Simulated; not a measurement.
# Run report: TaN, geometry relaxation

The run: geometry relaxation of TaN (P6₃/mmc, 4 atoms in the cell). Method and program: DFT LDA, scalar-relativistic, plane waves, PAW, no spin polarisation.

The structure derives from an entry of the Crystallography Open Database. It belongs to a series of runs on one base structure; here: cell and atoms relaxed tightly for response.

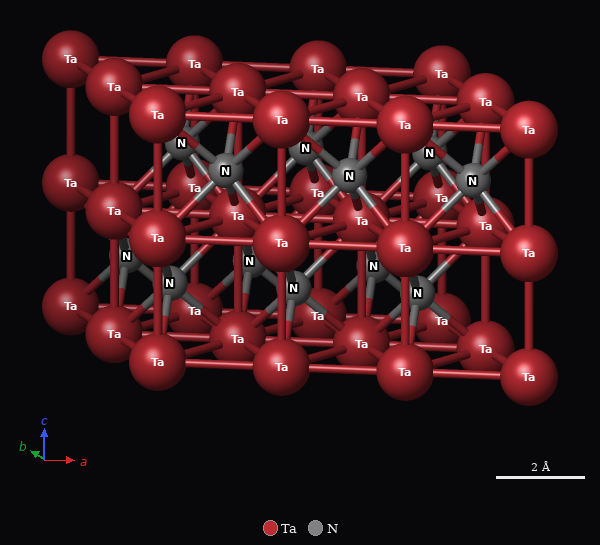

Figure 1. The starting structure (ball-and-stick view of the cell of the calculation, repeated 3 × 2 × 1, seen slightly off an axis).

## Key numbers

- outcome: converged
- space group (tolerance 0.01 Å): P6₃/mmc (194)
- electrons treated: 36
- free energy: −20117.7665 eV
- Fermi energy: 20.673 eV
- gap on the k-point mesh: none (metallic)
- pressure: 0.00 GPa
- final volume: 41.60 Å³
- largest force (length of the vector) at the end: under 0.001 eV/Å
- final cell: a = 2.874 Å, b = 2.874 Å, c = 5.815 Å, α = 90.00°, β = 90.00°, γ = 120.00°
- hardware: 1 thread of Intel Xeon @ 2.50GHz (Skylake/Cascade Lake), 189 GiB of memory available, shared host
- wall time: 74 s
- peak memory: 0.47 GiB

## Notes

Results for this metal are sensitive to the k-point mesh. Spin–orbit coupling is left out, which matters for Ta.

## The input
```yaml
crystal:
  lattice:
    - [2.8718464, 0.0, 0.0]
    - [-1.4359232, 2.4870919382, 0.0]
    - [0.0, 0.0, 5.82086766]
  atoms:
    - { symbol: Ta, position: [0.0, 0.0, 0.0] }
    - { symbol: Ta, position: [0.0, 0.0, 0.5] }
    - { symbol: "N", position: [0.3333333333, 0.6666666667, 0.25] }
    - { symbol: "N", position: [0.6666666667, 0.3333333333, 0.75] }
basis:
  ecutwfc: 420
kpoints:
  mp_grid: { grid: [18, 18, 8] }
hamiltonian:
  xc: lda
scf:
  occupations: { method: fermi_dirac, width: 0.15 }
output:
  forces: true
  stress: true
  eigenvalues: true
  write_density: true
  write_potential: true
  elf: true
  volumetric_format: npy
relax:
  adjacent_minimum: "off"
  f_tol: 0.001
  max_steps: 60
  cell: { stress_tol: 0.01 }
```

Launched with:
```bash
dft run input.yaml --threads 1 --pin off --max-ram 3072MiB --backend cpu --events-out ev --progress --plain --runs-dir out
```

## Output
```
Engine: dft, x86_64-unknown-linux-gnu
Pseudopotentials: kind: paw
Pseudopotential: Ta, paw, valence charge 13, recommended cutoff 420 eV (normal), Ta.paw
Pseudopotential: N, paw, valence charge 5, recommended cutoff 420 eV (normal), N.paw
Functional definition: SPW92
  exchange = slater_x
  correlation = pw_c
Crystal: 4 atoms, lattice volume = 41.576 Å³
Basis set: ecut = 420 eV, 799 PW (Γ)
Bands: 22, of which v1, the nominal top of the filled ones, is band 18 counted from 1 (17 counted from 0)
Symmetry: 24 space group operations
Space group: P63/mmc (ITA 194), of the structure as read, at distance tolerance 3.5e-5 Å
k-points: 185 of 2592
Non-local potential: Ta, projectors of the file, l = 0: 3, l = 1: 2, l = 2: 2, l = 3: 1
Non-local potential: N, projectors of the file, l = 0: 2, l = 1: 2, l = 2: 1
PAW form: soft (Blöchl's): semilocal exchange-correlation on the pseudo side does not see the compensation charge
PAW frozen core: Ta, regenerated for the run's functional, and the local potential with it (the file was generated under x = pbe(κ = 0.804, μ = 0.2195149727645171), c = pbe(β = 0.06672455060314922))
PAW frozen core: N, regenerated for the run's functional, and the local potential with it (the file was generated under x = pbe(κ = 0.804, μ = 0.2195149727645171), c = pbe(β = 0.06672455060314922))
PAW one-centre angular grid: Ta, 590 points (default); XC on 64 Gauss nodes
PAW one-centre angular grid: N, 110 points (default); XC on 64 Gauss nodes
Initial density: superposition of atomic densities (neutral atoms: chi_scale 0, normalization atom), corrected by the library's trained network
Initial wavefunctions: pseudopotential atomic-orbital guess
Functional: x = slater, c = lda
SCF iter   1: F=—  HF=-20117.788225 eV  |F-HF|=—  |Δ(HF+E_count)|=         —  Δρ=1.53e-2  dr2=8.41e-2  ethr=1.77e-3  ⟨swp⟩=5.0  Hψ=39543  notcnv=0  defer=3
automatic band count: the SCF goes on with 26 bands, as 22 were too few: the levels above may hold too much charge
preconditioner: auto → Kerker (q_TF=auto, 2.664 Å⁻¹)  [metal: Δε(μ)=0.006 eV  Ē_g=11.185 eV  σ=0.150 eV  W_gap=0.01  n_scr=10 (ndim 8)  ℏωp=25.8 eV  f_vac=0.000  D(μ)=0.98/eV (n_scr^D=2)]
SCF iter   2: F=—  HF=-20117.769062 eV  |F-HF|=—  |Δ(HF+E_count)|=   1.92e-2  Δρ=5.44e-3  dr2=7.87e-3  ethr=2.34e-4  ⟨swp⟩=1.1  Hψ=6314  notcnv=0  defer=7
SCF iter   3: F=—  HF=-20117.767098 eV  |F-HF|=—  |Δ(HF+E_count)|=   1.96e-3  Δρ=2.67e-3  dr2=2.21e-3  ethr=2.19e-5  ⟨swp⟩=1.0  Hψ=4690  notcnv=0  defer=7
SCF iter   4: F=—  HF=-20117.766359 eV  |F-HF|=—  |Δ(HF+E_count)|=   7.40e-4  Δρ=3.51e-4  dr2=5.22e-5  ethr=6.14e-6  ⟨swp⟩=2.8  Hψ=7603  notcnv=0  defer=7
SCF iter   5: F=—  HF=-20117.766345 eV  |F-HF|=—  |Δ(HF+E_count)|=   1.32e-5  Δρ=8.71e-5  dr2=2.44e-6  ethr=1.45e-7  ⟨swp⟩=2.1  Hψ=6156  notcnv=0  defer=7
SCF iter   6: F=-20117.766345 eV  HF=-20117.766345 eV  |F-HF|=1.75e-8  |Δ(HF+E_count)|=   5.84e-7  Δρ=1.35e-5  dr2=6.64e-8  ethr=2.78e-10  ⟨swp⟩=10.2  Hψ=32991  notcnv=0
SCF 1 converged in 6 iterations: F = -20117.766345 eV  dr2 = 6.64e-8
  greatest PAW one-centre occupation: 1.000 electrons in one spin orbital (limit 2), on the Ta atom at site 1 (counted from 0), in its partial waves of l = 0
relax step   1: F+E_penalty+E_count = -20117.76634472 eV  Δ(F+E_penalty+E_count) = +0.000e0 eV  max|allowed force component| = 2.405e-16 eV/Å  Δτ_max = 0.0000 Å  P = +0.180 GPa  Ω = 41.576 Å³  (6 SCF iters, dr2 threshold 1.00e-7 eV, accepted)
Crystal: 4 atoms, lattice volume = 41.659 Å³
Bands: 26, of which v1, the nominal top of the filled ones, is band 18 counted from 1 (17 counted from 0)
Initial density: handed on by an earlier stage of this run
Initial wavefunctions: those handed on with the density
iter 1 solved again at ethr=7.89e-7 eV; its pass at ethr=3.10e-3 eV (dr2=2.84e-4 eV) is discarded
SCF iter   1: F=—  HF=-20117.765376 eV  |F-HF|=—  |Δ(HF+E_count)|=         —  Δρ=9.19e-4  dr2=4.11e-4  ethr=7.89e-7  ⟨swp⟩=2.9  Hψ=22979  notcnv=0
preconditioner: auto → Kerker (q_TF=auto, 2.663 Å⁻¹)  [metal: Δε(μ)=0.014 eV  Ē_g=11.234 eV  σ=0.150 eV  W_gap=0.02  n_scr=10 (ndim 8)  ℏωp=25.7 eV  f_vac=0.000  D(μ)=1.02/eV (n_scr^D=2)]
SCF iter   2: F=—  HF=-20117.765267 eV  |F-HF|=—  |Δ(HF+E_count)|=   1.09e-4  Δρ=5.34e-4  dr2=1.56e-4  ethr=7.89e-7  ⟨swp⟩=1.1  Hψ=4828  notcnv=0
SCF iter   3: F=—  HF=-20117.765199 eV  |F-HF|=—  |Δ(HF+E_count)|=   6.87e-5  Δρ=1.00e-4  dr2=3.60e-6  ethr=4.32e-7  ⟨swp⟩=2.8  Hψ=7838  notcnv=0
SCF iter   4: F=—  HF=-20117.765198 eV  |F-HF|=—  |Δ(HF+E_count)|=   1.06e-6  Δρ=3.86e-5  dr2=5.18e-7  ethr=1.11e-9  ⟨swp⟩=10.8  Hψ=33809  notcnv=0
SCF iter   5: F=-20117.765198 eV  HF=-20117.765198 eV  |F-HF|=8.23e-9  |Δ(HF+E_count)|=   1.34e-7  Δρ=6.53e-6  dr2=1.56e-8  ethr=1.11e-9  ⟨swp⟩=8.8  Hψ=26858  notcnv=0
SCF 2 converged in 5 iterations: F = -20117.765198 eV  dr2 = 1.56e-8
relax step   2: F+E_penalty+E_count = -20117.76519751 eV  Δ(F+E_penalty+E_count) = +1.147e-3 eV  max|allowed force component| = 4.950e-16 eV/Å  Δτ_max = 0.0000 Å  P = -0.332 GPa  Ω = 41.659 Å³  energy of the carried Pulay correction = -3.184e-4 eV  (5 SCF iters, dr2 threshold 4.00e-7 eV, rejected (line search))
Crystal: 4 atoms, lattice volume = 41.604 Å³
iter 1 solved again at ethr=3.97e-7 eV; its pass at ethr=3.10e-3 eV (dr2=1.43e-4 eV) is discarded
SCF iter   1: F=—  HF=-20117.766524 eV  |F-HF|=—  |Δ(HF+E_count)|=         —  Δρ=6.44e-4  dr2=2.02e-4  ethr=3.97e-7  ⟨swp⟩=2.9  Hψ=22867  notcnv=0
preconditioner: auto → Kerker (q_TF=auto, 2.663 Å⁻¹)  [metal: Δε(μ)=0.009 eV  Ē_g=11.239 eV  σ=0.150 eV  W_gap=0.02  n_scr=10 (ndim 8)  ℏωp=25.7 eV  f_vac=0.000  D(μ)=0.99/eV (n_scr^D=2)]
SCF iter   2: F=—  HF=-20117.766470 eV  |F-HF|=—  |Δ(HF+E_count)|=   5.35e-5  Δρ=3.75e-4  dr2=7.64e-5  ethr=3.97e-7  ⟨swp⟩=1.1  Hψ=4830  notcnv=0
SCF iter   3: F=—  HF=-20117.766436 eV  |F-HF|=—  |Δ(HF+E_count)|=   3.44e-5  Δρ=6.06e-5  dr2=1.31e-6  ethr=2.12e-7  ⟨swp⟩=2.9  Hψ=7912  notcnv=0
SCF iter   4: F=—  HF=-20117.766436 eV  |F-HF|=—  |Δ(HF+E_count)|=   3.14e-7  Δρ=2.58e-5  dr2=2.60e-7  ethr=3.63e-9  ⟨swp⟩=2.0  Hψ=6615  notcnv=0
SCF iter   5: F=—  HF=-20117.766436 eV  |F-HF|=—  |Δ(HF+E_count)|=   5.94e-8  Δρ=4.64e-6  dr2=7.34e-9  ethr=7.22e-10  ⟨swp⟩=2.2  Hψ=6263  notcnv=0
SCF iter   6: F=—  HF=-20117.766436 eV  |F-HF|=—  |Δ(HF+E_count)|=   1.91e-9  Δρ=8.87e-7  dr2=3.06e-10  ethr=2.04e-11  ⟨swp⟩=2.2  Hψ=6831  notcnv=0
SCF iter   7: F=—  HF=-20117.766436 eV  |F-HF|=—  |Δ(HF+E_count)|=  5.82e-11  Δρ=1.71e-7  dr2=1.04e-11  ethr=1.00e-12  ⟨swp⟩=2.4  Hψ=6700  notcnv=0
SCF iter   8: F=-20117.766436 eV  HF=-20117.766436 eV  |F-HF|=3.64e-12  |Δ(HF+E_count)|=    0.00e0  Δρ=2.52e-8  dr2=1.86e-13  ethr=1.00e-12  ⟨swp⟩=5.0  Hψ=17533  notcnv=0
SCF 3 converged in 8 iterations: F = -20117.766436 eV  dr2 = 1.86e-13
relax step   3: F+E_penalty+E_count = -20117.76643562 eV  Δ(F+E_penalty+E_count) = -9.090e-5 eV  max|allowed force component| = 2.128e-16 eV/Å  Δτ_max = 0.0000 Å  P = -0.005 GPa  Ω = 41.604 Å³  energy of the carried Pulay correction = -1.079e-4 eV  (8 SCF iters, accepted)
Initial wavefunctions: pseudopotential atomic-orbital guess (no wavefunctions were taken with the density)
iter 1 solved again at ethr=3.45e-8 eV; its pass at ethr=3.10e-3 eV (dr2=1.24e-5 eV) is discarded
SCF iter   1: F=—  HF=-20117.766525 eV  |F-HF|=—  |Δ(HF+E_count)|=         —  Δρ=8.92e-6  dr2=3.76e-9  ethr=3.45e-8  ⟨swp⟩=3.0  Hψ=34555  notcnv=0
preconditioner: auto → Kerker (q_TF=auto, 2.663 Å⁻¹)  [metal: Δε(μ)=0.011 eV  Ē_g=11.239 eV  σ=0.150 eV  W_gap=0.02  n_scr=10 (ndim 8)  ℏωp=25.7 eV  f_vac=0.000  D(μ)=0.99/eV (n_scr^D=2)]
SCF iter   2: F=—  HF=-20117.766526 eV  |F-HF|=—  |Δ(HF+E_count)|=   6.19e-7  Δρ=4.67e-6  dr2=1.01e-9  ethr=1.04e-11  ⟨swp⟩=2.4  Hψ=8475  notcnv=0
SCF iter   3: F=—  HF=-20117.766526 eV  |F-HF|=—  |Δ(HF+E_count)|=   1.36e-9  Δρ=1.06e-6  dr2=1.06e-10  ethr=2.81e-12  ⟨swp⟩=1.9  Hψ=5573  notcnv=0
SCF iter   4: F=-20117.766526 eV  HF=-20117.766526 eV  |F-HF|=0.00e0  |Δ(HF+E_count)|=  3.64e-11  Δρ=6.41e-8  dr2=1.18e-12  ethr=1.00e-12  ⟨swp⟩=5.1  Hψ=20607  notcnv=0
SCF 4 converged in 4 iterations: F = -20117.766526 eV  dr2 = 1.18e-12
relax step   4: F+E_penalty+E_count = -20117.76652608 eV  Δ(F+E_penalty+E_count) = -9.046e-5 eV  max|allowed force component| = 2.174e-16 eV/Å  Δτ_max = 0.0000 Å  P = -0.001 GPa  Ω = 41.604 Å³  stress off target by 5.66e-3 GPa  SCF on the basis re-selected at this cell (its energy is not comparable with the rows above)  (4 SCF iters)
```

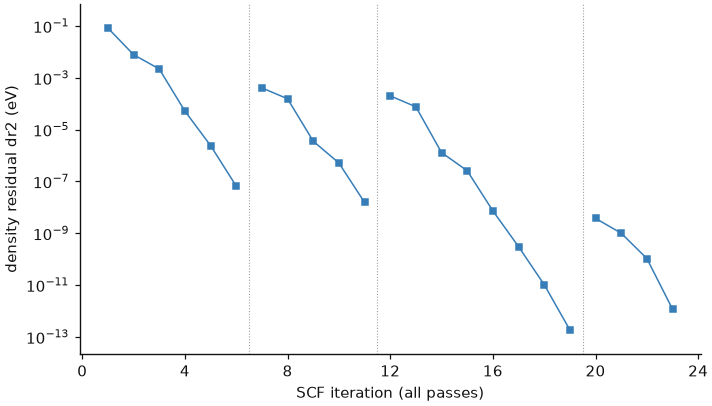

Figure 2. Convergence of the self-consistent field: density residual dr2 against the SCF iteration. The dotted lines part the SCF passes of the relaxation: geometry steps, rejected trials and re-solves on a re-selected basis. The passes take 6, 5, 8 and 4 iterations.

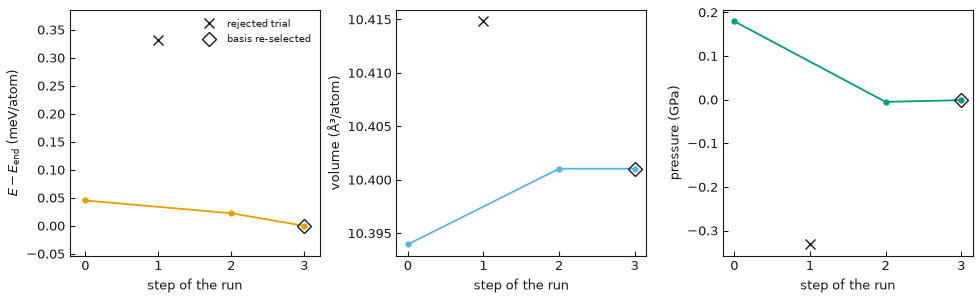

Figure 3. Progress of the relaxation, step by step (the first geometry is step 0 here and step 1 in the log). No atom moves by more than 0.005 Å relative to the cell. Cell: a = b 2.872 → 2.874 Å (+0.1 %), c 5.821 → 5.815 Å (−0.1 %). Volume +0.1 %. The space group stays P6_3/mmc (No. 194). Over 2 geometry steps the energy falls by next to nothing (0.0 meV per atom). All forces vanish by symmetry, so only the cell relaxes. Pressure: 0.18 GPa at the start and 0.00 GPa at the end. The line search rejected the trial step at point 1 (counted from 0) and went back. A last SCF at the same geometry on a re-selected plane-wave basis shifts the energy by next to nothing (0.0 meV per atom). (Atoms are counted from 1 in the order of the input.)

```
basis re-selected at this cell: Δ(F+E_penalty+E_count) = -9.046e-5 eV, ΔP = +0.004 GPa vs the last step (what re-selecting the basis moved, of the pressure what is left beyond the Pulay correction that the steps carried, after the strain that the cell walked since its last selection, with what the two solves' SCF thresholds leave and, on support functions, any second-order correction that the steps lacked; it is no measure of the basis error at this ecutwfc). This SCF's stress stands 5.66e-3 GPa from its target on what of the cell is left free (relax.cell.stress_tol is 1.00e-2 GPa) and its largest allowed force component is 2.17e-16 eV/Å (relax.f_tol is 1.00e-3 eV/Å): within both
SCF converged after 4 iterations
Free energy (F): -20117.766526 eV
Harris-Foulkes:  -20117.766526 eV  (|F-HF|=0.00e0)
Internal energy: -20117.690955 eV  (E = F + TS)
E sigma→0 (E₀):  -20117.728741 eV
Entropy (-TS):   -0.075571 eV (-18.893 meV/atom)
Fermi energy:    20.672887 eV
--- Per-component energies (eV) ---
  E_band       = -85.685557
  E_kinetic    = 1004.185007
  E_local      = -1166.450893  (includes V_loc(G=0)·N_el)
  E_nonlocal   = 135.368188
  E_hartree    = 392.746374
  E_xc         = -556.976664
  E_vxc        = -565.714411  (∫ρ·V_xc dr)
  E_paw        = -16535.588272  (= ΣΔE_a)
  E_vpaw       = -278.566544  (= ΣTr[D̂ρ^β])
  E_aug_tail   = 0.000349  (compensation charges beyond the density's cutoff)
  E_ewald      = -3391.652939
  E_core_change = 0.677894  (= ΣΔE_core)
  E_smearing   = -0.075571  (= −TS)
  E_closure    = 0.000000  (closes the sum)
  Σ components = -20117.766526   (vs F -20117.766526, Δ=0.00e0)
--- Forces (eV/Å), atoms counted from 1 ---
  atom   1  Ta     0.00000000     0.00000000     0.00000000
  atom   2  Ta     0.00000000    -0.00000000     0.00000000
  atom   3  N      0.00000000    -0.00000000     0.00000000
  atom   4  N      0.00000000     0.00000000     0.00000000
  max |Σ_I F_I| component: 1.11e-16 eV/Å
--- Stress (GPa, compression-positive) ---
        0.001107       0.000000       0.000000
        0.000000       0.001107       0.000000
        0.000000       0.000000      -0.005661
  P = ⅓ Tr σ = -0.0011 GPa (-0.011 kbar)
--- Band table (eV; the first three rows and the last of 185) ---
  k-point 0: bands = ["-47.6197", "-47.5728", "-14.8634", "-13.9559", "-13.6746", "-13.6746", "-13.6002", "-13.6002", "3.0142", "5.7043", "11.1921", "15.6346", "15.6346", "16.1852", "17.1505", "18.6609", "18.6609", "20.3995", "20.3995", "21.2182", "21.2182", "23.1861", "24.3998", "24.8403", "24.8403", "26.9671"]
  k-point 1: bands = ["-47.6179", "-47.5746", "-14.8313", "-13.9932", "-13.6718", "-13.6718", "-13.6031", "-13.6031", "3.0981", "5.5624", "11.3769", "15.7008", "15.7008", "15.7855", "17.5240", "18.3608", "18.3608", "20.6981", "20.6981", "21.2668", "21.2668", "22.8623", "24.5687", "24.7878", "24.7878", "26.8084"]
  k-point 2: bands = ["-47.6128", "-47.5797", "-14.7390", "-14.0981", "-13.6638", "-13.6638", "-13.6112", "-13.6112", "3.3407", "5.1920", "11.8755", "15.0587", "15.8974", "15.8974", "17.7801", "17.7801", "18.2038", "21.2306", "21.2306", "21.4004", "21.4004", "22.0494", "24.7089", "24.7089", "25.0314", "26.3748"]
  k-point 184: bands = ["-47.4816", "-47.4816", "-14.5082", "-14.5082", "-14.4904", "-14.4904", "-14.1296", "-14.1296", "5.5503", "5.5503", "13.2185", "13.2185", "14.8034", "14.8034", "14.8751", "14.8751", "20.2604", "20.2604", "23.5284", "23.5284", "23.9597", "23.9597", "25.0010", "25.0010", "29.4571", "29.4571"]
--- Relaxed structure (3 steps of the walk, 2 accepted, 1 SCFs on fresh bases) ---
  F+E_penalty+E_count = -20117.76652608 eV   max|allowed force component| = 2.174e-16 eV/Å   (the final SCF, on the basis selected at the relaxed cell)
  cell:  # Å, volume = 41.6041 Å³
    - [2.874269650719518, 0.0, 0.0]
    - [-1.437134825359759, 2.489190534849728, 0.0]
    - [0.0, 0.0, 5.8150136130507795]
  atoms:
    - { symbol: Ta, position: [-1.6068617993554294e-34, -5.172551113971019e-35, -2.6925982390336348e-39] }
    - { symbol: Ta, position: [-1.5963832948710498e-34, -5.172551113971019e-35, 0.5] }
    - { symbol: N, position: [0.33333333333333337, 0.6666666666666667, 0.25] }
    - { symbol: N, position: [0.6666666666666667, 0.33333333333333337, 0.75] }
```

## Trajectory as extended XYZ (Å, eV, eV/Å), 4 frames, from step=1 to step=4
```
4
Lattice="2.8718 0.0000 0.0000 -1.4359 2.4871 0.0000 0.0000 0.0000 5.8209" Properties=species:S:1:pos:R:3:forces:R:3 step=1 energy=-20117.76635 pressure_GPa=0.18
Ta    0.0000    0.0000    0.0000    0.0000   0.0000   0.0000
Ta    0.0000    0.0000    2.9104    0.0000   0.0000   0.0000
N     0.0000    1.6581    1.4552    0.0000   0.0000   0.0000
N     1.4359    0.8290    4.3657    0.0000   0.0000   0.0000
4
Lattice="2.8796 0.0000 0.0000 -1.4398 2.4938 0.0000 0.0000 0.0000 5.8012" Properties=species:S:1:pos:R:3:forces:R:3 step=2 energy=-20117.76520 pressure_GPa=-0.33 accepted=F
Ta    0.0000    0.0000    0.0000    0.0000   0.0000   0.0000
Ta    0.0000    0.0000    2.9006    0.0000   0.0000   0.0000
N     0.0000    1.6625    1.4503    0.0000   0.0000   0.0000
N     1.4398    0.8313    4.3509    0.0000   0.0000   0.0000
4
Lattice="2.8743 0.0000 0.0000 -1.4371 2.4892 0.0000 0.0000 0.0000 5.8150" Properties=species:S:1:pos:R:3:forces:R:3 step=3 energy=-20117.76644 pressure_GPa=-0.00
Ta    0.0000    0.0000    0.0000    0.0000   0.0000   0.0000
Ta    0.0000    0.0000    2.9075    0.0000   0.0000   0.0000
N     0.0000    1.6595    1.4538    0.0000   0.0000   0.0000
N     1.4371    0.8297    4.3613    0.0000   0.0000   0.0000
4
Lattice="2.8743 0.0000 0.0000 -1.4371 2.4892 0.0000 0.0000 0.0000 5.8150" Properties=species:S:1:pos:R:3:forces:R:3 step=4 energy=-20117.76653 pressure_GPa=-0.00
Ta    0.0000    0.0000    0.0000    0.0000   0.0000   0.0000
Ta    0.0000    0.0000    2.9075    0.0000   0.0000   0.0000
N     0.0000    1.6595    1.4538    0.0000   0.0000   0.0000
N     1.4371    0.8297    4.3613    0.0000   0.0000   0.0000
```

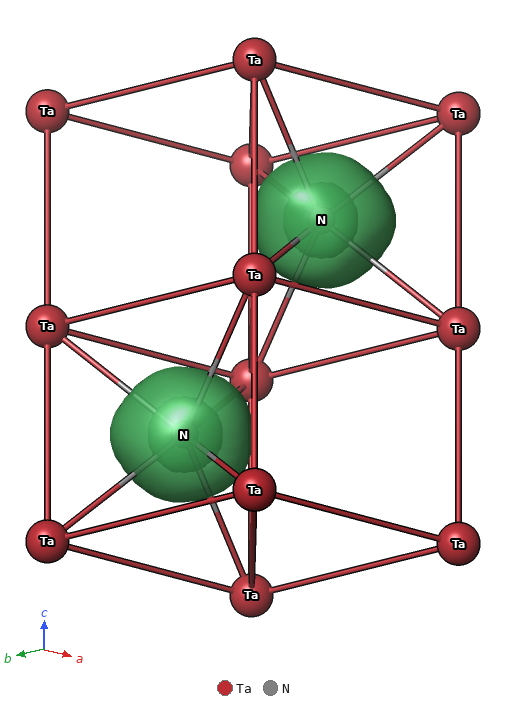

Figure 4. Isosurface of the ELF at 0.7 (green), seen at an oblique angle. Only the valence region is drawn (cores and ρ < 0.01 e/Å³ removed). Sticks mark near contacts. The outline is the cell set on symmetry axes. Profiles from the grid: Ta–N (2.21 Å): the ELF is about 0.15 at the midpoint; a polar contact without a shared pair, in a metal. Ta–Ta (2.87 Å): the ELF is about 0.25 at the midpoint (no localised pair between them). The fields are those of the smooth PAW valence density.

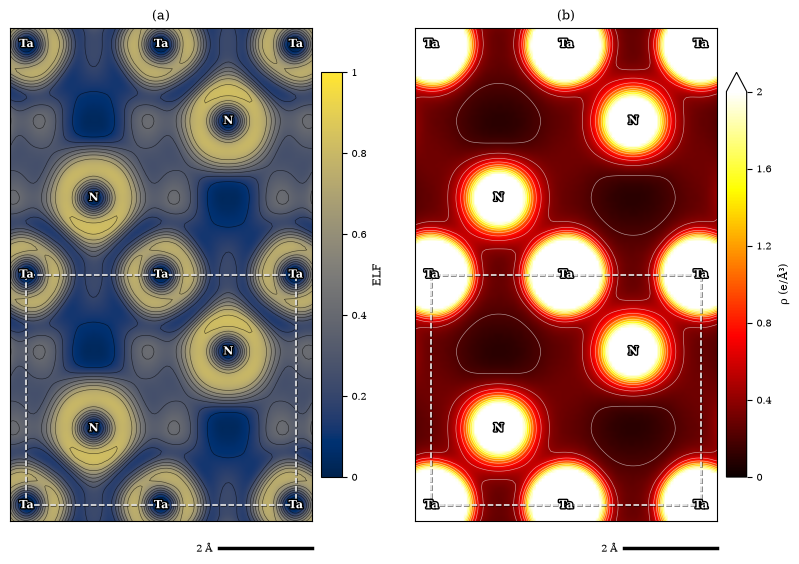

Figure 5. (a) electron localisation function; (b) valence electron density on the (110) plane of the conventional cell. Ta–N (2.21 Å): ρ is about 0.55 e/Å³ halfway; the ELF is about 0.15 at the midpoint (a polar contact without a shared pair, in a metal). Away from the nuclei the density in this plane falls to 0.1 e/Å³ at its lowest. The strong features right at Ta lie inside the PAW spheres (semicore, d or f shells) and say nothing about bonding.
